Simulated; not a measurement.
System: MgRh.

```
Mg Rh
1.0
     3.20017    0.00000    0.00000
     0.00000    3.20017    0.00000
     0.00000    0.00000    3.20017
Mg Rh
1 1
Direct
  0.00000 0.00000 0.00000
  0.50000 0.50000 0.50000
```

Space group Pm-3m; changed on purpose from its base cell (mode 4 frozen in at +0.000 Å, equal normal strain along x, y and z +0.0250); computed pressure about −7 GPa in this cell; computed without spin polarisation.

Level of theory: DFT PBE, scalar-relativistic, plane waves, PAW.

> Predict the valence pseudo-density and electron localisation function between the atoms.

Mg–Rh (2.77 Å): ρ is about 0.22 e/Å³ halfway; the ELF is about 0.30 at the midpoint: no localised pair shows between them.

> Metal or insulator at this level of theory?

It is gapless in this calculation (a metal or semimetal).

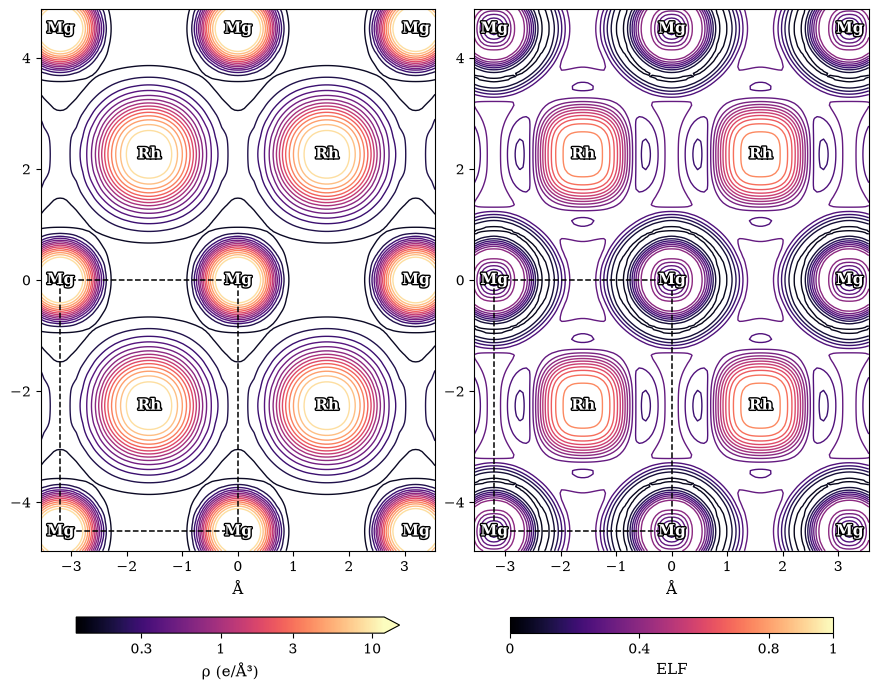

Computed valence pseudo-density and electron localisation function on the (011̄) plane of the conventional cell, in this order. 

In a PAW calculation such maps are meaningful between the atoms, not at the nuclei.

Time and hardware: the PBE single point behind this (2 atoms in its input) took 9.3 s of wall time on one thread of Arm Neoverse N1, with a peak memory of 0.35 GiB. The host was shared with other jobs. The program was a development build.
